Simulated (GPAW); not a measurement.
# InP: how losses change with momentum transfer

InP in the cubic space group F4̄3m; a = 5.861 Å. GPAW computed the loss function with LDA in the random-phase approximation, with local fields, on 10 × 10 × 10 k-points and with Lorentzian lines of 0.30 eV full width. Each curve belongs to one momentum that the fast electron hands over, and is widened by a Gaussian of 0.8 eV, much as a spectrometer would do.

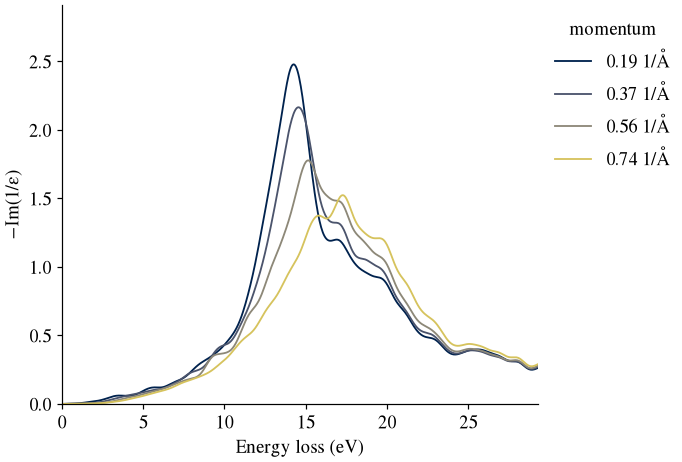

| momentum (1/Å) | highest point (eV) | its height |
| --- | --- | --- |
| 0.19 | 14.2 | 2.48 |
| 0.37 | 14.6 | 2.17 |
| 0.56 | 15.2 | 1.78 |
| 0.74 | 17.3 | 1.52 |

The highest point moves up with momentum, from 14.2 to 17.3 eV. Such a step can come from weight that passes from one maximum to another, rather than from one excitation that shifts. The momentum points along a body diagonal of the cube.

Small ripples in the curves can come from the mesh.

Wall times in the study that this comes from, which may hold more runs than are used here (GPAW, LDA, InP, 2 atoms, cutoff 500 eV), all on 1 thread of Arm Neoverse N1, shared host:

| run | k-mesh | local-field cutoff | wall time |
| --- | --- | --- | --- |
| SCF | 7×7×7 | – | 12 s |
| states at fixed density | 10×10×10 | – | 2.5 min |
| loss spectrum | 10×10×10 | 50 eV | 2.5 min |

Each time is that of one step. Some steps read the files of earlier runs, which need not all be listed here.
